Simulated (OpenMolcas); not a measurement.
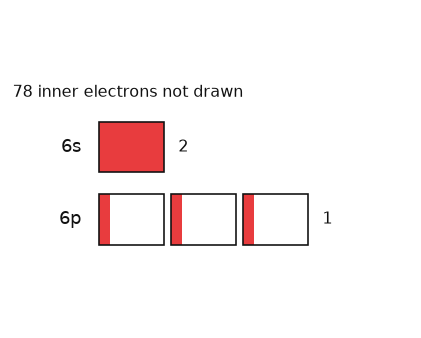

The outer shells of the leading configuration of the lowest level: a box for each of the 2l + 1 orbitals, shaded by the share of the shell that is filled, with the electron count at the right.

## At⁴⁺: multiconfigurational calculation

At⁴⁺. Computed at this level: state-averaged SS-RASPT2, IPEA shift 0.25, imaginary shift 0.1 hartree, closed shells 6s correlated, active space 1 electron in the shells 6p 6d 7s; RAS3 6d 7s with at most 1 electron, basis ANO-RCC, DKH2 scalar Hamiltonian, spin-orbit coupling by RASSI with atomic mean-field integrals (OpenMolcas).

**Input file**
```
&GATEWAY
Coord
1

At 0.0 0.0 0.0
Basis=ANO-RCC
Group=XYZ
NoMove
AngMom=0.0 0.0 0.0
AMFI
&SEWARD
&RASSCF
FileOrb=start.orb
Symmetry=2
Spin=2
nActEl=1 0 1
Inactive=21 19
Ras2=0 3
Ras3=6 0
CIRoot=3 3 1
SDav=3
CIMx=300
Iter=120 100
PrWF=0.3
OrbListing=Nothing
MaxOrb=0
Thrs=2.0e-7 1.0e-1 5.0e-4
Atom
>>> COPY $Project.JobIph JOB001
&RASSCF
FileOrb=start.orb
Symmetry=1
Spin=2
nActEl=1 0 1
Inactive=21 19
Ras2=0 3
Ras3=6 0
CIRoot=6 6 1
SDav=6
CIMx=300
Iter=120 100
PrWF=0.3
OrbListing=Nothing
MaxOrb=0
Thrs=2.0e-7 1.0e-1 5.0e-4
Atom
>>> COPY $Project.JobIph JOB002
&RASSI
NrOfJobIphs=2 3 6
1 2 3
1 2 3 4 5 6
IphNames
JOB001
JOB002
EJob
SpinOrbit
DIPRint=1.0
SOCoupling=1000.0
Subsets=2
MEES
Property=10
'ANGMOM' 1 'ANGMOM' 2 'ANGMOM' 3 'MLTPL  1' 1 'MLTPL  1' 2 'MLTPL  1' 3
'AMFI' 1 'AMFI' 2 'AMFI' 3 'MLTPL  2' 6
SOProperty=3
'ANGMOM' 1 'ANGMOM' 2 'ANGMOM' 3
>>> COPY JOB001 $Project.JobIph
&CASPT2
Multistate=3 1 2 3
Frozen=20 19
IPEA=0.25
Imaginary=0.1
MaxIter=60
WThr=0.0 0.3 0.05
PrWF=0.5
NoMix
>>> COPY JOB002 $Project.JobIph
&CASPT2
Multistate=6 1 2 3 4 5 6
Frozen=20 19
IPEA=0.25
Imaginary=0.1
MaxIter=60
WThr=0.0 0.3 0.05
PrWF=0.5
NoMix
```

The file start.orb holds starting orbitals from an earlier step. A driver script formed the levels outside the program, from RASSI's spin-orbit matrix and the CASPT2 energies (for multi-state variants, the effective Hamiltonian), averaged over the components of each term or state. The log and the time are those of the CASPT2 step.

**Output (extracts)**
```
--- CASPT2 ---
Orbital specifications:
      -----------------------

      Symmetry species                           1   2
                                                ag  au
      Frozen orbitals                           20  19
      Inactive orbitals                          1   0
      Active orbitals                            6   3
      Secondary orbitals                        65  50
      Deleted orbitals                           0   0
      Number of basis functions                 92  72
Type of calculation                        MS-CASPT2
      Fock operator                              state-specific
      IPEA shift                                 0.25
      Real shift                                 0.00
      Imaginary shift                            0.10
      The input orbitals will be transformed to quasi-canonical
Reference energy:      -22842.0863897263
      E2 (Non-variational):      -0.0346105923
      Shift correction:          -0.0000620954
      E2 (Variational):          -0.0346726877
      Total energy:          -22842.1210624140
      Residual norm:              0.0000003127
      Reference weight:           0.98661
      Contributions to the CASPT2 correlation energy
      Active & Virtual Only:          0.0000000000
      One Inactive Excited:          -0.0171099283
      Two Inactive Excited:          -0.0175006640
Reference energy:      -22842.0863897233
      E2 (Non-variational):      -0.0346105924
      Shift correction:          -0.0000620954
      E2 (Variational):          -0.0346726877
      Total energy:          -22842.1210624110
      Residual norm:              0.0000003127
      Reference weight:           0.98661
      Contributions to the CASPT2 correlation energy
      Active & Virtual Only:          0.0000000000
      One Inactive Excited:          -0.0171099283
      Two Inactive Excited:          -0.0175006641
::    CASPT2 Root  1     Total energy: -22842.12106241
::    CASPT2 Root  2     Total energy: -22842.12106241
::    CASPT2 Root  3     Total energy: -22842.12106241
::    MS-CASPT2 Root  1     Total energy: -22842.12106241
::    MS-CASPT2 Root  2     Total energy: -22842.12106241
::    MS-CASPT2 Root  3     Total energy: -22842.12106241
--- CASPT2 ---
Orbital specifications:
      -----------------------

      Symmetry species                           1   2
                                                ag  au
      Frozen orbitals                           20  19
      Inactive orbitals                          1   0
      Active orbitals                            6   3
      Secondary orbitals                        65  50
      Deleted orbitals                           0   0
      Number of basis functions                 92  72
Type of calculation                        MS-CASPT2
      Fock operator                              state-specific
      IPEA shift                                 0.25
      Real shift                                 0.00
      Imaginary shift                            0.10
      The input orbitals will be transformed to quasi-canonical
Reference energy:      -22841.4467186855
      E2 (Non-variational):      -0.0490071602
      Shift correction:          -0.0004937241
      E2 (Variational):          -0.0495008843
      Total energy:          -22841.4962195698
      Residual norm:              0.0000007084
      Reference weight:           0.96262
      Contributions to the CASPT2 correlation energy
      Active & Virtual Only:         -0.0000000000
      One Inactive Excited:          -0.0262261878
      Two Inactive Excited:          -0.0227809724
Reference energy:      -22841.4467186855
      E2 (Non-variational):      -0.0490195704
      Shift correction:          -0.0004942650
      E2 (Variational):          -0.0495138354
      Total energy:          -22841.4962325209
      Residual norm:              0.0000006841
      Reference weight:           0.96260
      Contributions to the CASPT2 correlation energy
      Active & Virtual Only:         -0.0000000000
      One Inactive Excited:          -0.0262403808
      Two Inactive Excited:          -0.0227791896
::    CASPT2 Root  1     Total energy: -22841.49621957
::    CASPT2 Root  2     Total energy: -22841.49623252
::    CASPT2 Root  3     Total energy: -22841.49621742
::    CASPT2 Root  4     Total energy: -22841.49621639
::    CASPT2 Root  5     Total energy: -22841.49621653
::    CASPT2 Root  6     Total energy: -22841.44742849
::    MS-CASPT2 Root  1     Total energy: -22841.49623289
::    MS-CASPT2 Root  2     Total energy: -22841.49622142
::    MS-CASPT2 Root  3     Total energy: -22841.49621834
::    MS-CASPT2 Root  4     Total energy: -22841.49621640
::    MS-CASPT2 Root  5     Total energy: -22841.49621343
::    MS-CASPT2 Root  6     Total energy: -22841.44742845
```

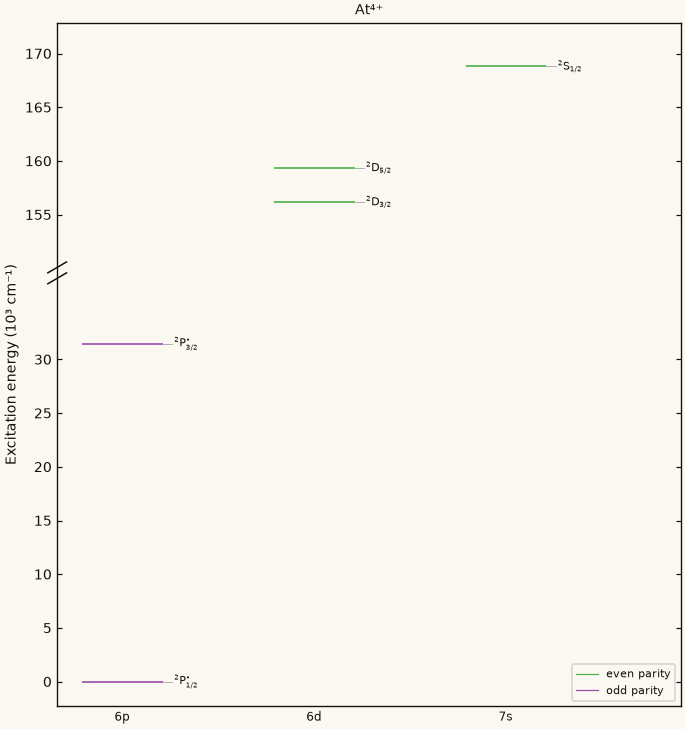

Level diagram of At V (At⁴⁺). The lowest level is 6p ²P°₁/₂. The first excited level, 6p ²P°₃/₂, lies at 31,400 cm⁻¹. Among those computed, the lowest level of opposite parity, 6d ²D₃/₂, is at 156,000 cm⁻¹. The leading LS term holds 100 % of a level on average. The ground level has g = 0.666. Spin-orbit coupling puts the ground level 21,000 cm⁻¹ below the lowest spin-free term.

```tsv
Configuration	Level	E (cm⁻¹)	LS purity (%)
6p	²P°₁/₂	0	100
6p	²P°₃/₂	31,450	100
6d	²D₃/₂	156,200	100
6d	²D₅/₂	159,400	100
7s	²S₁/₂	168,800	100
```

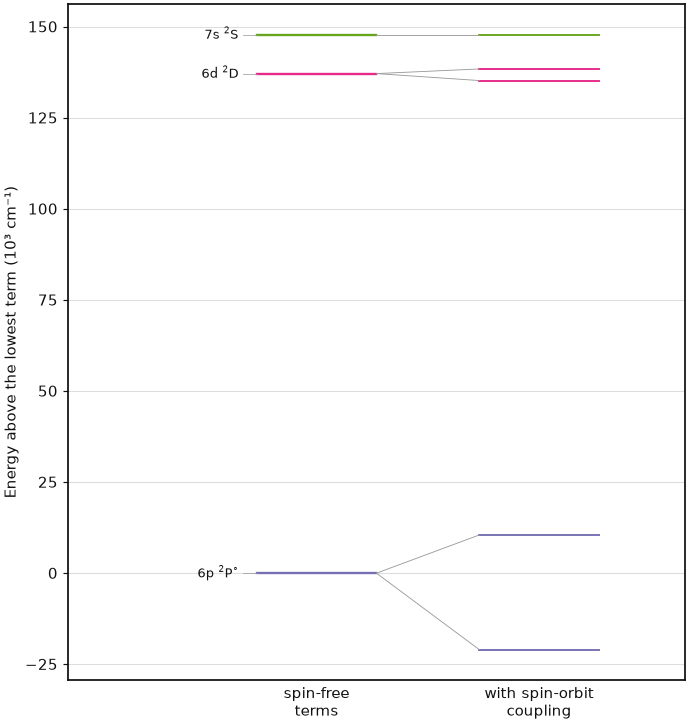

Terms of At⁴⁺ without and with spin-orbit coupling; the J values are left off. 6p ²P° (at 0) splits over 31,400 cm⁻¹ into J = 1/2, 3/2 from the bottom up (normal); 6d ²D (at 137,000 cm⁻¹) splits over 3,180 cm⁻¹ into J = 3/2, 5/2 from the bottom up (normal); 7s ²S (at 148,000 cm⁻¹) gives the one level J = 1/2. The ground level lies 21,000 cm⁻¹ below the lowest term.

**Results in brief**

```tsv
quantity	value
outcome	converged
lowest level	6p ²P°₁/₂
first excited level	6p ²P°₃/₂, 31,449 cm⁻¹
energy of the lowest spin-free term	−22842.12106 hartree
energy of the lowest spin-orbit level	−22842.21659 hartree
CASPT2 correlation energy	−0.0347 hartree
largest spread among components of a term	3.5 cm⁻¹
lowest reference weight	0.963
hardware	1 CPU thread, shared host
wall time	13 s
```

**Notes**

The run is of multi-state type; this report uses its single-state energies. Caveats: spin-orbit splittings of 6p ions too small; only configurations of the active space are included.
